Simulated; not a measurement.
## Predicting a coupling of FeBiO3 from a short series in isotropic strain

One exchange coupling of FeBiO3 was computed for several values of isotropic strain. Fit a simple law to all rows but one, and predict the row left out.

Main program and level: unnamed code; LDA with U = 4.5 eV on Fe d; plane-wave spin-polarised DFT, collinear, default PAW files, exchange couplings from one run's states.

### 1. Starting point

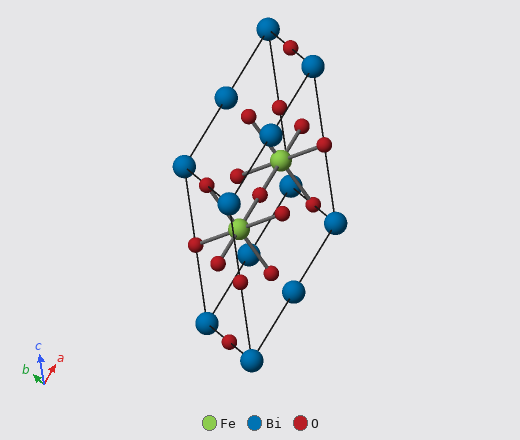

The cell as given, slightly off an axis (iron green, bismuth blue, oxygen red). Some periodic images of atoms are drawn too.

### 2. The reference run

input.yaml reads:

```yaml
crystal:
  lattice:
    - [5.5694287956, 3.2155112144, 4.5951242118]
    - [0.0, 3.2155112144, 4.5951242118]
    - [2.7847143978, -1.6077556071, 4.5951242118]
  atoms:
    - { symbol: Fe, position: [0.75, 0.5, 0.5], spin: 3.8 }
    - { symbol: Fe, position: [0.25, 0.5, 0.5], spin: -3.8 }
    - { symbol: Bi, position: [0.0, 0.0, 0.0] }
    - { symbol: Bi, position: [0.5, 0.0, 0.0] }
    - { symbol: O, position: [0.5, 0.5, 0.5] }
    - { symbol: O, position: [0.0, 0.5, 0.5] }
    - { symbol: O, position: [0.0, 0.0, 0.5] }
    - { symbol: O, position: [0.5, 0.0, 0.5] }
    - { symbol: O, position: [0.0, 0.5, 0.0] }
    - { symbol: O, position: [0.5, 0.5, 0.0] }
magnetization:
  spin_polarized: true
kpoints:
  mp_grid: { grid: [4, 8, 8] }
  band_path:
    path:
      - [0.0, 0.0, 0.0]
      - [0.5, 0.5, 0.5]
      - [0.5, 0.2482787184, 0.7517212816]
      - [0.0034425633, -0.2482787184, 0.5]
      - [0.5, 0.0, 0.5]
      - [0.0, 0.0, 0.0]
      - [0.0, -0.3741393592, 0.3741393592]
    npoints: 11
hamiltonian:
  xc: lda
  hubbard:
    sites: [{ species: Fe, l: d, u_eff: 4.5, starting_ns: occupation_matrices }]
    projectors: ortho-atomic
scf:
  occupations: { method: fermi_dirac, width: 0.05 }
  lower_state_search: "off"
output:
  write_bands: true
  eigenstates:
    nscf_kmesh: { grid: [4, 8, 8] }
    top_band: c98
    exchange_couplings: { magnetic: [{ species: Fe }] }
checkpoint:
  read: ground.run
```

On the command line:

```
$ dft run input.yaml --threads 4 --pin off --max-ram 8192MiB --backend cpu --events-out ev --progress --plain --runs-dir out
```

Numbers of over 12 decimals in the logs are rounded to 6 here.

What it wrote:

```text
[...]
k-point 1 ↑: bands = [... 45 lower, 10.4411, 10.4543, 10.5693, 10.6018, 13.4964, 13.5177, 13.5211, 15.0766, ... 11 higher]
  k-point 2 ↑: bands = [... 45 lower, 10.0505, 10.0589, 10.6118, 10.8201, 13.4818, 13.6201, 13.6266, 13.7735, ... 11 higher]
  k-point 34 ↓: bands = [... 45 lower, 10.0043, 10.0075, 11.3167, 11.3167, 12.3367, 12.6202, 13.6744, 13.6744, ... 11 higher]
Occupation matrices written to <dir>
[key lines of the parts left out:]
SCF converged after 11 iterations
Magnetization: -0.0000 μB (49.0000 up, 49.0000 down)
Free energy (F): -36333.896105 eV
Fermi energy:    11.567840 eV
```

Run time: 7.7 min. Hardware: 4 threads of Arm Neoverse V1, shared host; peak memory 2.3 GiB.

The state is antiferromagnetic, the couplings are taken by the formula for constrained moments, and E = −Σ J_ij e_i·e_j over ordered pairs of unit vectors. The series follows the Fe–Fe pairs at 3.95 Å that are the strongest in this run. The other runs scale the cell and the atoms with it by 1 + ε, without relaxing, and converge the same order anew.

### 3. The series

| strain ε (%) | J (meV) | mean-field temperature (K) | largest moment (μB) | cheapest rotation on the mesh | gap |
| --- | --- | --- | --- | --- | --- |
| -4 | -23.93 | 1185 | 3.66 | not negative | open |
| -2 | ? | ? | ? | ? | ? |
| 0 | -19.43 | 963 | 3.77 | not negative | open |
| +2 | -17.6 | 868 | 3.81 | not negative | open |
| +4 | -15.96 | 783 | 3.85 | not negative | open |

The cheapest rotation is the lowest energy of a small turn of the moments; a negative one marks a state that is not the lowest by its couplings. Wanted: J at strain ε = -2 %.

### 4. The fit

J is a net of several terms, and no law is assured; as a first guess try a power of the distance, |J| ∝ d^(−n), a straight line of ln|J| against ln(1 + ε): ln|J| = a + b ln(1 + ε), with n = −b.

| x = ln(1 + ε) | y = ln\|J\| | x − x̄ | y − ȳ | fit |
| --- | --- | --- | --- | --- |
| -0.04082 | 3.175 | -0.0454 | 0.230 | 3.175 |
| 0 | 2.967 | -0.00455 | 0.0218 | 2.968 |
| 0.01980 | 2.868 | 0.0153 | -0.0771 | 2.868 |
| 0.03922 | 2.770 | 0.0347 | -0.175 | 2.770 |

With x̄ = 0.004550 and ȳ = 2.945, least squares gives b = Σ(x − x̄)(y − ȳ)/Σ(x − x̄)² = -5.060 and a = ȳ − b x̄ = 2.968. At x = -0.02020 the line gives y = 3.070, so J = -21.5 meV.

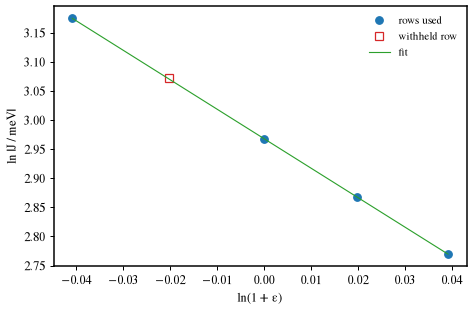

The straight-line fit, with the withheld run beside it.

### 5. Results

| Property | Result |
| --- | --- |
| J predicted by the fit | -21.5 meV |
| J of the withheld run | -21.6 meV |
| mean-field temperature of the withheld run | 1072 K |
| largest moment of the withheld run | 3.72 μB |
| its cheapest rotation and gap | not negative, open |

What this shows: The fit predicts -21.5 meV, and the withheld run gave -21.6 meV: a miss of under 1 %. The line holds the rows used within 1 % of J. The mean exponent is n = 5.1; between neighbouring rows it runs from 5.0 to 5.1.

Caveats: Computed site moments are counted inside spheres whose size follows the cell. Atoms were strained with the cell and not relaxed. Temperatures are mean-field values for classical spins, which lie above the model's own transition. Against total energies, these couplings put the other orders at 80 meV («antiferro q=(0,1/2,1/2) +−», self-consistent 101), 160 meV («antiferro q=(0,0,1/2) +−», self-consistent 212) and 237 meV («ferro +», self-consistent 352) a magnetic atom above «antiferro q=(1/2,1/2,1/2) +−» (free energies at a smearing of 0.05 eV; pairs out to 11.9 Å, the last 1 Å of which moves the sums by up to 0.60 meV; q in fractions of the reciprocal vectors of the smallest cell). The cell is a database entry; whether it is the phase that this substance takes at low temperature was not checked, so the results belong to this structure alone. The program's own search for lower states was off in the run that this rests on.

[Logs and program files are shortened in this print: banners, set-up blocks, solver, clock and traceback lines can be left out without a mark of their own.]

[Logs are printed without paths, hosts, clocks, repeated set-up lines and the standing remarks that a program may print on its own settings, such as how far it seeks lower states.]

[Hosts, paths, dates, database ids (printed as entryN), source tags and the programs' standing remarks are cut or masked in the printed files.]

[Where a cell is said to come from a database of computed structures, the database is the Materials Project.]
